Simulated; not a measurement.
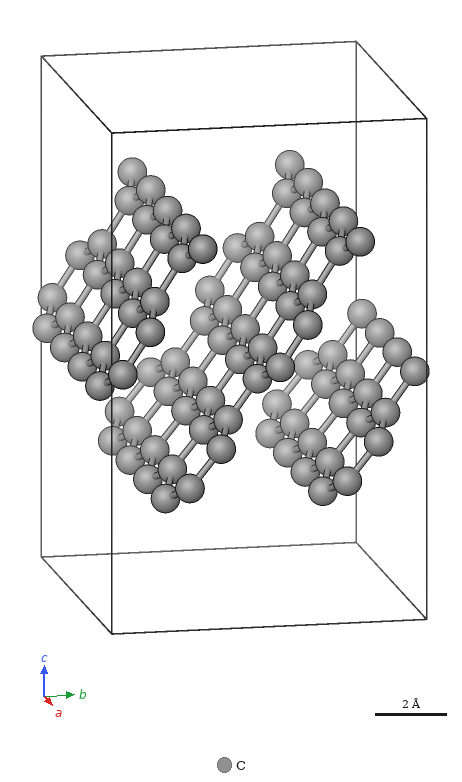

The input geometry (ball-and-stick view of the 2 × 2 repeat of the cell, with the vacuum cut short, seen slightly off an axis). Near neighbours in the crystal (not all of them lie inside the picture): C has 2 C at 1.38 to 1.42 Å; C has 3 C at 1.38 to 1.45 Å.

## Run report: C, single-point calculation (part 1 of 2)

C (slab, 20 atoms in the cell), computed with DFT PBE, scalar-relativistic, plane waves, PAW, spin-polarised.

The structure derives from a Materials Project entry. It belongs to a series of runs on one base structure; here: the slab alone at its places under the adsorbate. Figures and captions count atoms from 1; the log counts them from 0 in places.

Log:
```
Engine: dft, x86_64-unknown-linux-gnu
Pseudopotentials: kind: paw
Pseudopotential: C, paw, valence charge 4, recommended cutoff 420 eV (normal), C.paw
Functional definition: PBE
  parameter kappa = 0.804
  parameter beta = 0.06672455060314922
  exchange = pbe_x(kappa = kappa, mu = beta*pi^2/3)
  correlation = pbe_c(beta = beta)
Crystal: 20 atoms, lattice volume = 603.960 Å³
Basis set: ecut = 600 eV, 20157 PW (Γ), exchange–correlation on 80×80×450 points (8 copies of the dense FFT grid, shifted against one another)
Bands: 61, of which v1, the nominal top of the filled ones, is band 40 counted from 1 (39 counted from 0)
Symmetry: 1 space group operations
k-points: 16 of 30 (time reversal used)
Non-local potential: C, projectors of the file, l = 0: 2, l = 1: 2, l = 2: 1
PAW form: soft (Blöchl's): semilocal exchange-correlation on the pseudo side does not see the compensation charge
PAW one-centre angular grid: C, 110 points (default); XC on 64 Gauss nodes
Initial density: superposition of atomic densities (neutral atoms: chi_scale 0, normalization atom)
Starting moments: Σ|m| = 1.53 μB on 4 of 20 sites
Initial wavefunctions: pseudopotential atomic-orbital guess
Functional: x = pbe(κ = 0.804, μ = 0.2195149727645171), c = pbe(β = 0.06672455060314922)
SCF iter   1: F=—  HF=-5016.054244 eV  |F-HF|=—  |Δ(HF+E_count)|=         —  Δρ=3.67e-2 (↑3.62e-2 ↓3.67e-2)  dr2=2.73e1  dr2_m=5.26e-1  M=-0.665 μB ∫|m|=2.482 μB  β_m=1.00  ethr=3.10e-3  p=0.000 e·Å  D=2.04e-8 V/Å  ΔV_dip=-0.00 eV  dr2_dipole=2.29e-1  V_vac-E_F(+/−)=8.62/8.62 eV  ⟨swp⟩=11.8  Hψ=12489  notcnv=0  defer=194
efield: sawtooth ramp at fractional position 0.9869 (placed from the atoms, in the widest stretch of the axis that holds none; the zero of the levels goes with the place), width 0.0400; the density the first Hamiltonian is built on has a dipole p = 0.000 e·Å; the dipole correction subtracts the counter field D = 2.04e-8 V/Å, which shifts the + side's vacuum level by -0.00 eV against the − side's; the planar-averaged density in the ramp window peaks in size at 2.1e-8 e/Å³
preconditioner: auto → LDOS  [metal: Δε(μ)=0.092 eV  Ē_g=15.031 eV  σ=0.100 eV  W_gap=0.45  n_scr=84 (ndim 8)  ℏωp=13.5 eV  f_vac=0.616  D(μ)=9.04/eV (n_scr^D=46)]
spin=Collinear: LDOS preconditioning applied to the charge; magnetization (m = ρ↑ − ρ↓) channel mixes plain (no charge-response kernel on spin).
SCF iter   2: F=—  HF=-5010.777266 eV  |F-HF|=—  |Δ(HF+E_count)|=    5.28e0  Δρ=2.51e-2 (↑2.51e-2 ↓2.48e-2)  dr2=1.98e1  dr2_m=1.94e-1  M=-0.959 μB ∫|m|=3.216 μB  β_m=0.30  ethr=3.10e-3  p=-0.014 e·Å  D=-4.09e-3 V/Å  ΔV_dip=0.11 eV  dr2_dipole=2.69e0  V_vac-E_F(+/−)=7.95/7.84 eV  ⟨swp⟩=2.3  Hψ=3815  notcnv=0  defer=412  κ⁻¹=1.0e0(r=1)
SCF iter   3: F=—  HF=-5008.123482 eV  |F-HF|=—  |Δ(HF+E_count)|=    2.65e0  Δρ=1.83e-2 (↑1.63e-2 ↓1.83e-2)  dr2=1.14e1  dr2_m=1.46e-1  M=-0.387 μB ∫|m|=3.459 μB  β_m=1.00  ethr=3.10e-3  p=-0.130 e·Å  D=-3.90e-2 V/Å  ΔV_dip=1.06 eV  dr2_dipole=2.42e0  V_vac-E_F(+/−)=7.43/6.37 eV  ⟨swp⟩=2.8  Hψ=3012  notcnv=0  defer=413  κ⁻¹=1.1e-1(r=2)
SCF iter   4: F=—  HF=-5006.827101 eV  |F-HF|=—  |Δ(HF+E_count)|=    1.30e0  Δρ=1.16e-2 (↑4.91e-3 ↓1.16e-2)  dr2=5.67e0  dr2_m=1.70e-1  M=0.129 μB ∫|m|=4.282 μB  β_m=1.00  ethr=3.10e-3  p=-0.125 e·Å  D=-3.75e-2 V/Å  ΔV_dip=1.02 eV  dr2_dipole=1.87e0  V_vac-E_F(+/−)=7.10/6.08 eV  ⟨swp⟩=2.2  Hψ=3713  notcnv=0  defer=422  κ⁻¹=2.7e-3(r=3)
SCF iter   5: F=—  HF=-5007.032436 eV  |F-HF|=—  |Δ(HF+E_count)|=   2.05e-1  Δρ=8.78e-3 (↑8.78e-3 ↓5.94e-3)  dr2=2.20e0  dr2_m=1.65e-1  M=0.024 μB ∫|m|=5.308 μB  β_m=1.00  ethr=3.10e-3  p=0.016 e·Å  D=4.68e-3 V/Å  ΔV_dip=-0.13 eV  dr2_dipole=3.14e-2  V_vac-E_F(+/−)=6.30/6.43 eV  ⟨swp⟩=2.0  Hψ=1897  notcnv=0  defer=422  κ⁻¹=2.2e-3(r=4)
SCF iter   6: F=—  HF=-5007.182942 eV  |F-HF|=—  |Δ(HF+E_count)|=   1.51e-1  Δρ=5.35e-3 (↑5.35e-3 ↓4.24e-3)  dr2=1.53e0  dr2_m=1.69e-2  M=0.000 μB ∫|m|=5.628 μB  β_m=1.00  ethr=2.75e-3  p=0.039 e·Å  D=1.17e-2 V/Å  ΔV_dip=-0.32 eV  dr2_dipole=3.68e-2  V_vac-E_F(+/−)=5.92/6.24 eV  ⟨swp⟩=2.1  Hψ=2407  notcnv=0  defer=421  κ⁻¹=1.5e-3(r=5)
SCF iter   7: F=—  HF=-5006.994635 eV  |F-HF|=—  |Δ(HF+E_count)|=   1.88e-1  Δρ=3.37e-3 (↑3.37e-3 ↓3.14e-3)  dr2=1.14e0  dr2_m=3.13e-3  M=0.000 μB ∫|m|=5.633 μB  β_m=0.30  ethr=1.92e-3  p=0.090 e·Å  D=2.70e-2 V/Å  ΔV_dip=-0.73 eV  dr2_dipole=3.19e-1  V_vac-E_F(+/−)=4.96/5.69 eV  ⟨swp⟩=2.9  Hψ=2067  notcnv=0  defer=424
Mixer restart at iter 7: flushing history
spin-set hold released at iteration 7 (site moments contracting): the magnetisation degrees of freedom join the quasi-Newton model from the next iteration; the mixer history was flushed
SCF iter   8: F=—  HF=-5006.929870 eV  |F-HF|=—  |Δ(HF+E_count)|=   6.48e-2  Δρ=2.36e-3 (↑2.36e-3 ↓1.93e-3)  dr2=3.89e-1  dr2_m=2.17e-3  M=0.000 μB ∫|m|=5.756 μB  β_m=0.52  ethr=1.42e-3  p=0.067 e·Å  D=2.00e-2 V/Å  ΔV_dip=-0.54 eV  dr2_dipole=1.01e-1  V_vac-E_F(+/−)=4.90/5.45 eV  ⟨swp⟩=1.4  Hψ=2299  notcnv=0  defer=419
density mixer auto → msr1: a metal under ldos (density of states about μ 0.45 of a free-electron gas's, 84 screened modes)
SCF iter   9: F=—  HF=-5006.903807 eV  |F-HF|=—  |Δ(HF+E_count)|=   2.61e-2  Δρ=1.21e-3 (↑1.21e-3 ↓1.15e-3)  dr2=9.21e-2  dr2_m=8.24e-4  M=-0.000 μB ∫|m|=5.869 μB  β_m=0.49  ethr=4.86e-4  p=0.036 e·Å  D=1.07e-2 V/Å  ΔV_dip=-0.29 eV  dr2_dipole=2.48e-2  V_vac-E_F(+/−)=4.76/5.05 eV  ⟨swp⟩=2.3  Hψ=2149  notcnv=0  defer=425
SCF iter  10: F=—  HF=-5006.896970 eV  |F-HF|=—  |Δ(HF+E_count)|=   6.84e-3  Δρ=6.75e-4 (↑6.52e-4 ↓6.75e-4)  dr2=3.77e-2  dr2_m=3.84e-4  M=0.000 μB ∫|m|=5.902 μB  β_m=0.71  ethr=1.15e-4  p=0.026 e·Å  D=7.83e-3 V/Å  ΔV_dip=-0.21 eV  dr2_dipole=1.21e-2  V_vac-E_F(+/−)=4.74/4.95 eV  ⟨swp⟩=1.9  Hψ=2343  notcnv=0  defer=428
SCF iter  11: F=—  HF=-5006.894286 eV  |F-HF|=—  |Δ(HF+E_count)|=   2.68e-3  Δρ=5.29e-4 (↑4.57e-4 ↓5.29e-4)  dr2=1.58e-2  dr2_m=1.27e-4  M=0.000 μB ∫|m|=5.937 μB  β_m=0.72  ethr=4.71e-5  p=0.015 e·Å  D=4.45e-3 V/Å  ΔV_dip=-0.12 eV  dr2_dipole=4.59e-3  V_vac-E_F(+/−)=4.77/4.89 eV  ⟨swp⟩=2.2  Hψ=2142  notcnv=0  defer=428
SCF iter  12: F=—  HF=-5006.892441 eV  |F-HF|=—  |Δ(HF+E_count)|=   1.84e-3  Δρ=2.40e-4 (↑2.15e-4 ↓2.40e-4)  dr2=4.05e-3  dr2_m=3.54e-5  M=0.000 μB ∫|m|=5.962 μB  β_m=0.62  ethr=1.98e-5  p=0.005 e·Å  D=1.48e-3 V/Å  ΔV_dip=-0.04 eV  dr2_dipole=1.35e-3  V_vac-E_F(+/−)=4.82/4.86 eV  ⟨swp⟩=2.2  Hψ=2503  notcnv=0  defer=437
SCF iter  13: F=—  HF=-5006.892088 eV  |F-HF|=—  |Δ(HF+E_count)|=   3.54e-4  Δρ=1.44e-4 (↑9.44e-5 ↓1.44e-4)  dr2=2.09e-3  dr2_m=1.59e-5  M=0.000 μB ∫|m|=5.969 μB  β_m=0.60  ethr=5.06e-6  p=0.001 e·Å  D=4.47e-4 V/Å  ΔV_dip=-0.01 eV  dr2_dipole=7.76e-4  V_vac-E_F(+/−)=4.85/4.86 eV  ⟨swp⟩=2.3  Hψ=2077  notcnv=0  defer=437
SCF iter  14: F=—  HF=-5006.891901 eV  |F-HF|=—  |Δ(HF+E_count)|=   1.87e-4  Δρ=9.75e-5 (↑5.74e-5 ↓9.75e-5)  dr2=8.80e-4  dr2_m=6.20e-6  M=0.000 μB ∫|m|=5.975 μB  β_m=0.67  ethr=2.62e-6  p=-0.002 e·Å  D=-5.39e-4 V/Å  ΔV_dip=0.01 eV  dr2_dipole=3.29e-4  V_vac-E_F(+/−)=4.87/4.86 eV  ⟨swp⟩=1.0  Hψ=1504  notcnv=0  defer=437
SCF iter  15: F=—  HF=-5006.891787 eV  |F-HF|=—  |Δ(HF+E_count)|=   1.14e-4  Δρ=4.58e-5 (↑2.16e-5 ↓4.58e-5)  dr2=1.41e-4  dr2_m=1.54e-6  M=0.000 μB ∫|m|=5.980 μB  β_m=0.63  ethr=1.10e-6  p=-0.006 e·Å  D=-1.69e-3 V/Å  ΔV_dip=0.05 eV  dr2_dipole=4.84e-5  V_vac-E_F(+/−)=4.90/4.85 eV  ⟨swp⟩=1.6  Hψ=1587  notcnv=0  defer=437
SCF iter  16: F=—  HF=-5006.891772 eV  |F-HF|=—  |Δ(HF+E_count)|=   1.50e-5  Δρ=1.63e-5 (↑1.63e-5 ↓1.42e-5)  dr2=2.32e-6  dr2_m=8.91e-7  M=0.000 μB ∫|m|=5.982 μB  β_m=0.66  ethr=1.76e-7  p=-0.008 e·Å  D=-2.35e-3 V/Å  ΔV_dip=0.06 eV  dr2_dipole=6.45e-9  V_vac-E_F(+/−)=4.91/4.85 eV  ⟨swp⟩=2.0  Hψ=2156  notcnv=0  defer=437
SCF iter  17: F=—  HF=-5006.891503 eV  |F-HF|=—  |Δ(HF+E_count)|=   2.69e-4  Δρ=8.34e-6 (↑6.06e-6 ↓8.34e-6)  dr2=5.82e-7  dr2_m=2.18e-7  M=0.000 μB ∫|m|=5.981 μB  β_m=0.65  ethr=2.90e-9  p=-0.008 e·Å  D=-2.32e-3 V/Å  ΔV_dip=0.06 eV  dr2_dipole=4.70e-8  V_vac-E_F(+/−)=4.91/4.85 eV  ⟨swp⟩=2.0  Hψ=3045  notcnv=0  defer=443
SCF iter  18: F=—  HF=-5006.891503 eV  |F-HF|=—  |Δ(HF+E_count)|=   3.27e-7  Δρ=3.74e-6 (↑3.74e-6 ↓3.19e-6)  dr2=1.45e-7  dr2_m=4.81e-8  M=0.000 μB ∫|m|=5.980 μB  β_m=0.63  ethr=7.28e-10  p=-0.008 e·Å  D=-2.33e-3 V/Å  ΔV_dip=0.06 eV  dr2_dipole=1.88e-8  V_vac-E_F(+/−)=4.91/4.85 eV  ⟨swp⟩=2.0  Hψ=2681  notcnv=0  defer=443
SCF iter  19: F=—  HF=-5006.891503 eV  |F-HF|=—  |Δ(HF+E_count)|=   4.54e-8  Δρ=1.91e-6 (↑1.73e-6 ↓1.91e-6)  dr2=2.90e-8  dr2_m=1.43e-8  M=0.000 μB ∫|m|=5.979 μB  β_m=0.64  ethr=1.25e-10  p=-0.008 e·Å  D=-2.34e-3 V/Å  ΔV_dip=0.06 eV  dr2_dipole=1.81e-9  V_vac-E_F(+/−)=4.91/4.85 eV  ⟨swp⟩=30.5  Hψ=17270  notcnv=0
SCF iter  20: F=-5006.891503 eV  HF=-5006.891503 eV  |F-HF|=7.00e-9  |Δ(HF+E_count)|=   4.02e-8  Δρ=8.88e-7 (↑7.15e-7 ↓8.88e-7)  dr2=6.84e-9  dr2_m=2.69e-9  M=0.000 μB ∫|m|=5.979 μB  ethr=3.62e-11  p=-0.008 e·Å  D=-2.34e-3 V/Å  ΔV_dip=0.06 eV  dr2_dipole=1.51e-10  V_vac-E_F(+/−)=4.91/4.85 eV  ⟨swp⟩=10.1  Hψ=7427  notcnv=0
SCF 1 converged in 20 iterations: F = -5006.891503 eV  dr2 = 6.84e-9
  greatest PAW one-centre occupation: 0.729 electrons in one spin orbital (limit 2), on the C atom at site 18 (counted from 0), in its partial waves of l = 0
```

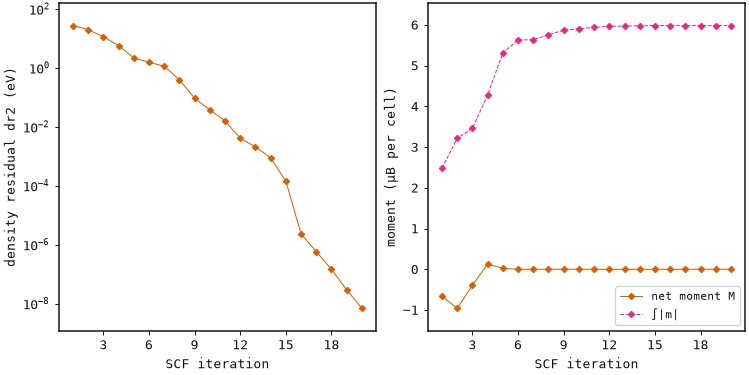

Convergence of the self-consistent field: density residual dr2 and magnetic moment against the SCF iteration. The residual falls at every step. The net moment goes from −0.7 to 0.0 μB per cell.

```
SCF converged after 20 iterations
Magnetization: 0.0000 μB (40.0000 up, 40.0000 down)
Absolute magnetization: 5.9840 μB (∫|ρ↑−ρ↓|, with the PAW one-centre terms)
Spin contamination: 2.6545 ħ² per cell (⟨S²⟩ above its minimum at these occupations)
Per-site moments (μB) at R_I (Å): [(-0.4465145820787246, 0.5850254488258256), (-0.446514438888726, 0.5850254488258256), (0.007801470226798512, 0.5850254488258256), (0.007810525498525618, 0.5850254488258256), (-0.0714366541432558, 0.5850254145841468), (-0.07154383678403912, 0.5850254145841468), (0.016523624359360677, 0.5850254145841468), (0.016524214253836992, 0.5850254145841468), (-0.02297160686239343, 0.5850004943447172), (-0.022974837686537724, 0.5850253989394103), (0.024415439845027174, 0.58538513940465), (0.024619249133341823, 0.5850004943447172), (-0.01587825553462599, 0.5847660921006704), (-0.015805947702945508, 0.5836967606043875), (0.07996341023967586, 0.5837285091830962), (0.07994004063713157, 0.5836967606043875), (-0.012217147418751967, 0.569752853453036), (-0.012223888916365026, 0.5697234901154533), (0.4136310481804225, 0.5697234901154533), (0.43527195850436323, 0.577332952916033)]
Free energy (F): -5006.891503 eV
Harris-Foulkes:  -5006.891503 eV  (|F-HF|=7.00e-9)
Internal energy: -5006.891503 eV  (E = F + TS)
E sigma→0 (E₀):  -5006.891503 eV
Entropy (-TS):   -0.000000 eV (-0.000 meV/atom)
Fermi energy:    -1.412731 eV
Dipole field:    D = -0.002351 V/Å  (p = -0.007847 e·Å, saw-weighted, corrected)
Work function:   Φ+ = 4.9137 eV   Φ− = 4.8499 eV
Levels:          The Fermi level and band energies are counted from a zero that moves with the ramp; work functions are not
--- Per-component energies (eV) ---
  E_band       = -816.173492
  E_kinetic    = 1803.019689
  E_local      = -58098.893358  (includes V_loc(G=0)·N_el)
  E_nonlocal   = 548.127423
  E_hartree    = 28123.216537
  E_xc         = -953.806904
  E_vxc        = -1179.861419  (∫ρ·V_xc dr)
  E_paw        = -1985.837570  (= ΣΔE_a)
  E_vpaw       = -134.987817  (= ΣTr[D̂ρ^β])
  E_aug_tail   = 0.000027  (compensation charges beyond the density's cutoff)
  E_efield     = 0.000009  (sawtooth field / dipole correction)
  E_vefield    = -0.011124  (∫n·V_field dr)
  E_ewald      = 25557.282643
  E_smearing   = -0.000000  (= −TS)
  E_closure    = 0.000000  (closes the sum)
  Σ components = -5006.891503   (vs F -5006.891503, Δ=0.00e0)
```

Timing: the PBE single point behind this (20 atoms in its input) needed 77 s of wall time on 2 threads of AMD EPYC 9R45 (Zen 5), with a peak memory of 2.2 GiB. The command was `dft run input.yaml --threads 2 --pin off --max-ram 4423MiB --backend cpu --events-out ev --progress --plain --runs-dir out`. The host was shared, so the time is rough. The program was a development build.
